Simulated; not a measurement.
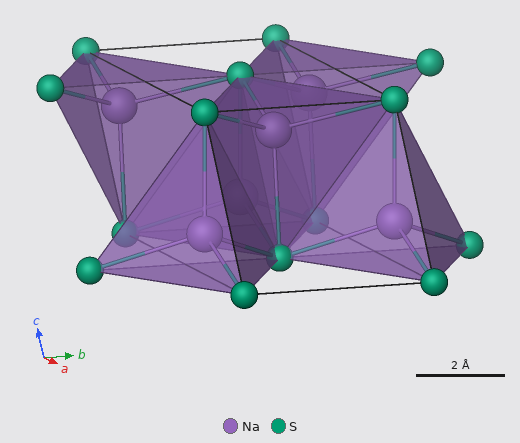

*The input geometry (polyhedral view of the cell 2 times as large as that of the calculation, set on its symmetry axes, seen slightly off an axis; polyhedra are completed across the faces of the cell). An atom can appear more than once, as a periodic image.*

# Run report: Na2S, single-point calculation

The run: single-point calculation of Na2S (Cm, 3 atoms in the cell). Method and program: DFT PBE, scalar-relativistic, plane waves, PAW, no spin polarisation.

The structure derives from an entry of the Crystallography Open Database. It belongs to a series of runs on one base structure; here: atom 1 (Na) moved by (-0.300, -0.300) A along [1 1 0] and z. Figures and captions count atoms from 1; the log counts them from 0 in places.

## Input file
```yaml
crystal:
  lattice:
    - [0.0, 3.263, 3.263]
    - [3.263, 0.0, 3.263]
    - [3.263, 3.263, 0.0]
  atoms:
    - { symbol: Na, position: [0.2040300337, 0.2040300337, 0.2309586165] }
    - { symbol: Na, position: [0.75, 0.75, 0.75] }
    - { symbol: S, position: [0.0, 0.0, 0.0] }
basis:
  ecutwfc: 420
kpoints:
  mp_grid: { grid: [6, 6, 6] }
hamiltonian:
  xc: pbe
scf:
  occupations: { method: gaussian, width: 0.05 }
output:
  forces: true
  stress: true
  eigenvalues: true
  write_density: true
  write_potential: true
  elf: true
  volumetric_format: npy
```

Run as:
```bash
dft run input.yaml --threads 1 --pin off --max-ram 2560MiB --backend cpu --events-out ev --progress --plain --runs-dir out
```

## What the program printed
```
Engine: dft, x86_64-unknown-linux-gnu
Pseudopotentials: kind: paw
Pseudopotential: Na, paw, valence charge 9, recommended cutoff 420 eV (normal), Na.paw
Pseudopotential: S, paw, valence charge 6, recommended cutoff 420 eV (normal), S.paw
Functional definition: PBE
  parameter kappa = 0.804
  parameter beta = 0.06672455060314922
  exchange = pbe_x(kappa = kappa, mu = beta*pi^2/3)
  correlation = pbe_c(beta = beta)
Crystal: 3 atoms, lattice volume = 69.483 Å³
Basis set: ecut = 420 eV, 1363 PW (Γ), exchange–correlation on 64×64×64 points (8 copies of the dense FFT grid, shifted against one another)
Bands: 16, of which v1, the nominal top of the filled ones, is band 12 counted from 1 (11 counted from 0)
Symmetry: 2 space group operations
Space group: Cm (ITA 8), of the structure as read, at distance tolerance 4.1e-5 Å
k-points: 68 of 216 (time reversal used)
Non-local potential: Na, projectors of the file, l = 0: 3, l = 1: 2, l = 2: 1
Non-local potential: S, projectors of the file, l = 0: 2, l = 1: 2, l = 2: 2
PAW form: soft (Blöchl's): semilocal exchange-correlation on the pseudo side does not see the compensation charge
PAW one-centre angular grid: Na, 110 points (default); XC on 64 Gauss nodes
PAW one-centre angular grid: S, 110 points (default); XC on 64 Gauss nodes
Initial density: superposition of atomic densities (neutral atoms: chi_scale 0, normalization atom), corrected by the library's trained network
Initial wavefunctions: pseudopotential atomic-orbital guess
Functional: x = pbe(κ = 0.804, μ = 0.2195149727645171), c = pbe(β = 0.06672455060314922)
SCF iter   1: F=—  HF=-3877.846979 eV  |F-HF|=—  |Δ(HF+E_count)|=         —  Δρ=4.83e-4  dr2=1.62e-4  ethr=1.77e-3  ⟨swp⟩=5.3  Hψ=5266  notcnv=0
preconditioner: auto → none  [insulator: Δε(μ)=2.391 eV  Ē_g=9.567 eV  σ=0.050 eV  W_gap=1.00  n_scr=14 (ndim 8)  ℏωp=12.6 eV  f_vac=0.118  D(μ)=0.00/eV (n_scr^D=0)  ε∞_Penn≈2.7]
SCF iter   2: F=—  HF=-3877.846237 eV  |F-HF|=—  |Δ(HF+E_count)|=   7.42e-4  Δρ=6.90e-4  dr2=7.23e-4  ethr=6.75e-7  ⟨swp⟩=3.0  Hψ=2628  notcnv=0
SCF iter   3: F=—  HF=-3877.846043 eV  |F-HF|=—  |Δ(HF+E_count)|=   1.94e-4  Δρ=1.68e-4  dr2=1.88e-5  ethr=6.75e-7  ⟨swp⟩=2.0  Hψ=1360  notcnv=0
SCF iter   4: F=—  HF=-3877.846002 eV  |F-HF|=—  |Δ(HF+E_count)|=   4.05e-5  Δρ=7.49e-5  dr2=4.53e-6  ethr=7.82e-8  ⟨swp⟩=3.0  Hψ=1756  notcnv=0
SCF iter   5: F=—  HF=-3877.846008 eV  |F-HF|=—  |Δ(HF+E_count)|=   5.98e-6  Δρ=4.54e-5  dr2=2.63e-6  ethr=1.89e-8  ⟨swp⟩=2.0  Hψ=1360  notcnv=0
SCF iter   6: F=—  HF=-3877.846008 eV  |F-HF|=—  |Δ(HF+E_count)|=   6.37e-7  Δρ=1.70e-5  dr2=3.86e-7  ethr=1.10e-8  ⟨swp⟩=2.0  Hψ=1284  notcnv=0
SCF iter   7: F=-3877.846007 eV  HF=-3877.846007 eV  |F-HF|=2.36e-8  |Δ(HF+E_count)|=   1.02e-7  Δρ=4.93e-6  dr2=3.17e-8  ethr=4.17e-10  ⟨swp⟩=6.0  Hψ=6111  notcnv=0
SCF 1 converged in 7 iterations: F = -3877.846007 eV  dr2 = 3.17e-8
  greatest PAW one-centre occupation: 0.999 electrons in one spin orbital (limit 2), on the Na atom at site 0 (counted from 0), in its partial waves of l = 0
```

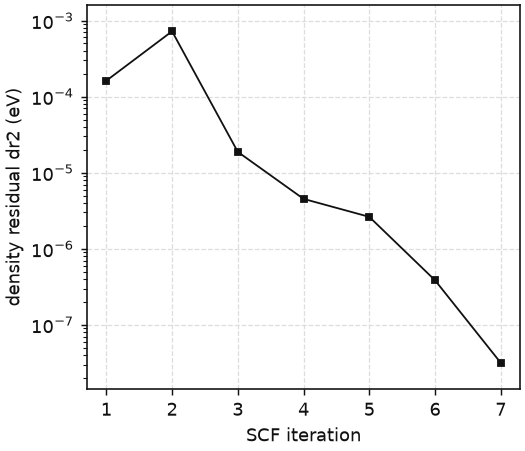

*Convergence of the self-consistent field: density residual dr2 against the SCF iteration.*

The residual comes down, with one marked jump up, by a factor of about 4, at step 2.

```
SCF converged after 7 iterations
Free energy (F): -3877.846007 eV
Harris-Foulkes:  -3877.846007 eV  (|F-HF|=2.36e-8)
Internal energy: -3877.846007 eV  (E = F + TS)
E sigma→0 (E₀):  -3877.846007 eV
Fermi energy:    3.363493 eV
--- Per-component energies (eV) ---
  E_band       = -442.197294
  E_kinetic    = 350.372857
  E_local      = -2840.076223  (includes V_loc(G=0)·N_el)
  E_nonlocal   = 258.984187
  E_hartree    = 1031.273954
  E_xc         = -176.732699
  E_vxc        = -189.777587  (∫ρ·V_xc dr)
  E_paw        = -1126.523304  (= ΣΔE_a)
  E_vpaw       = -84.246414  (= ΣTr[D̂ρ^β])
  E_aug_tail   = -0.000047  (compensation charges beyond the density's cutoff)
  E_ewald      = -1375.144732
  E_smearing   = -0.000000  (= −TS)
  E_closure    = -0.000000  (closes the sum)
  Σ components = -3877.846007   (vs F -3877.846007, Δ=0.00e0)
--- Forces (eV/Å), atoms counted from 1 ---
  atom   1  Na     0.95817793     0.95817793     1.05133475
  atom   2  Na    -0.15618837    -0.15618837    -0.23367612
  atom   3  S     -0.80199265    -0.80199265    -0.81766225
  max |Σ_I F_I| component: 3.62e-6 eV/Å
--- Stress (GPa, compression-positive) ---
        2.240447       1.934836       1.669888
        1.934836       2.240447       1.669888
        1.669888       1.669888       2.192971
  P = ⅓ Tr σ = 2.2246 GPa (22.246 kbar)
--- Band table (eV; the first three rows and the last of 68) ---
  k-point 0: bands = ["-48.2519", "-48.2307", "-20.2177", "-20.2074", "-20.1818", "-20.1411", "-20.1345", "-20.1340", "-8.0757", "1.9470", "2.1265", "2.1604", "4.5666", "9.7896", "9.7909", "10.0103"]
  k-point 1: bands = ["-48.2509", "-48.2316", "-20.2172", "-20.2065", "-20.1831", "-20.1424", "-20.1397", "-20.1317", "-8.0161", "1.4993", "1.9613", "2.1215", "5.3309", "9.3856", "9.8127", "10.1589"]
  k-point 2: bands = ["-48.2488", "-48.2336", "-20.2158", "-20.2045", "-20.1867", "-20.1459", "-20.1452", "-20.1306", "-7.8926", "0.7440", "1.8980", "2.0474", "6.4276", "8.8024", "9.3692", "9.6522"]
  k-point 67: bands = ["-48.2501", "-48.2323", "-20.2103", "-20.1964", "-20.1730", "-20.1586", "-20.1540", "-20.1436", "-7.8082", "0.3493", "2.0051", "2.0290", "6.8908", "8.4023", "9.2902", "9.3208"]
```

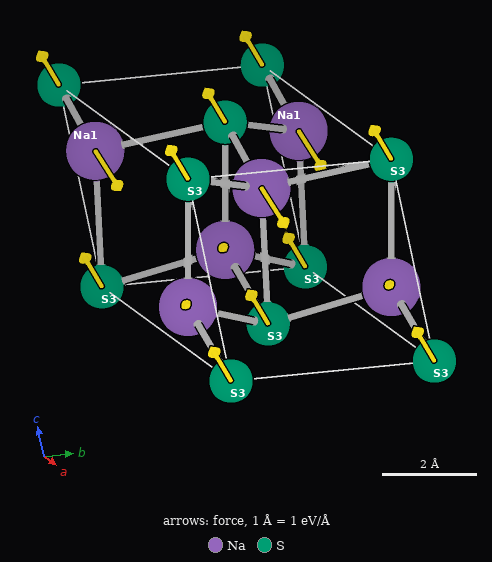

*Forces on the atoms as yellow arrows (ball-and-stick view of the cell 2 times as large as that of the calculation, set on its symmetry axes, seen slightly off an axis; atoms are numbered from 1 in the order of the input).*

The largest act on Na1 (1.72 eV/Å); S3 (1.40 eV/Å). The geometry is not a stationary point of this energy.

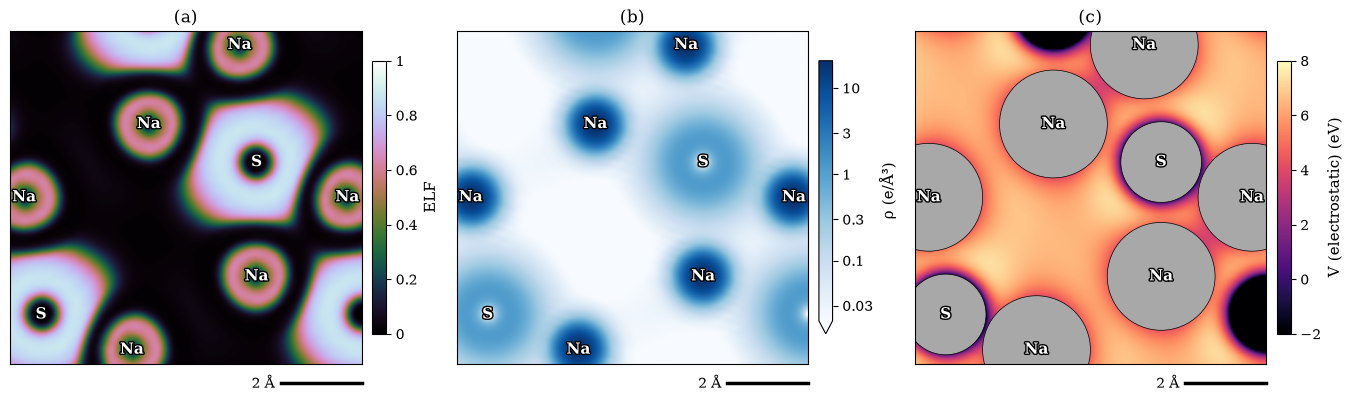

*(a) ELF; (b) valence charge density (pseudo); (c) electrostatic potential (local pseudopotential plus Hartree) felt by an electron on the (010) plane of the conventional cell. Grey discs, where drawn, cover atomic cores.*

The section cuts through Na and S sites. Na–S (2.41 Å): ρ at the midpoint is about 0.32 e/Å³; the ELF is about 0.50 at the midpoint. Away from the nuclei the density in this plane falls to 0.006 e/Å³ at its lowest. The strong features right at Na lie inside the PAW spheres (semicore, d or f shells) and say nothing about bonding. Outside the cores the potential energy rises away from the atoms and is highest about 1.7 Å from the nearest atoms; outside the discs it spans about 8 eV, and its zero is arbitrary. Core electrons are frozen (PAW), so the fields are smoothed inside the atomic spheres.

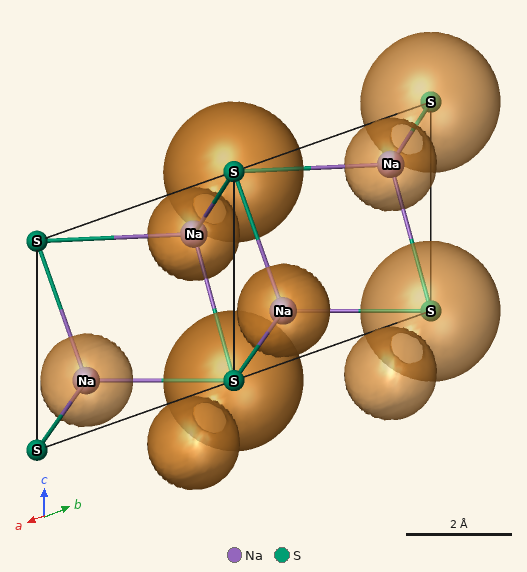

*Isosurface of the valence pseudo-density at 0.2 e/Å³ (orange), seen along [110]. Sticks mark near contacts. The outline is the cell set on symmetry axes.*

At this value the density breaks into separate islands; it holds about 85 % of the electrons treated as valence (semicore included). On the grid the lowest density along these lines, outside the cores, is 0.27 e/Å³ (Na–S, 2.41 Å).

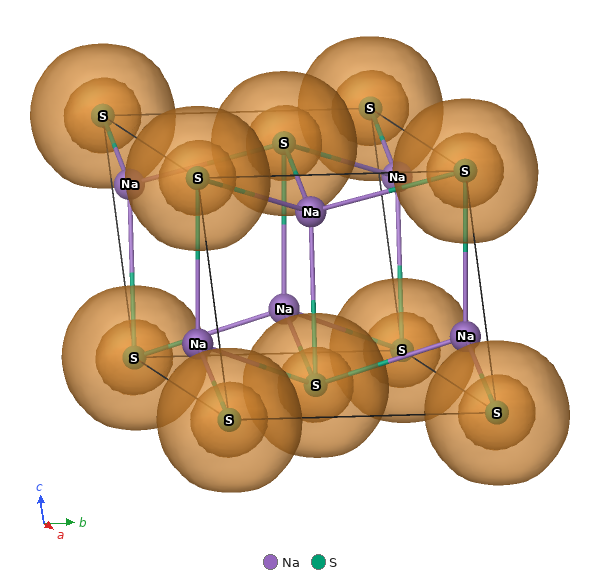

*Isosurface of the electron localisation function at 0.8 (orange), seen slightly off an axis. Core shells and regions of very low density are left out. Sticks mark near contacts. The outline is the cell set on symmetry axes.*

Profiles from the grid: Na–S (2.41 Å): the ELF is about 0.50 at the midpoint.

## Summary

```csv
quantity,value
outcome,converged
space group (tolerance 0.01 Å),Cm (8)
electrons treated,24
free energy,−3877.8460 eV
Fermi energy,3.363 eV
gap on the k-point mesh,2.41 eV
pressure,2.22 GPa
largest force (length of the vector),1.715 eV/Å
hardware,"1 thread of Oxide Virtual Turin-like (Zen 5), 32 GiB of memory available, shared host"
wall time,6.5 s
peak memory,0.42 GiB
```
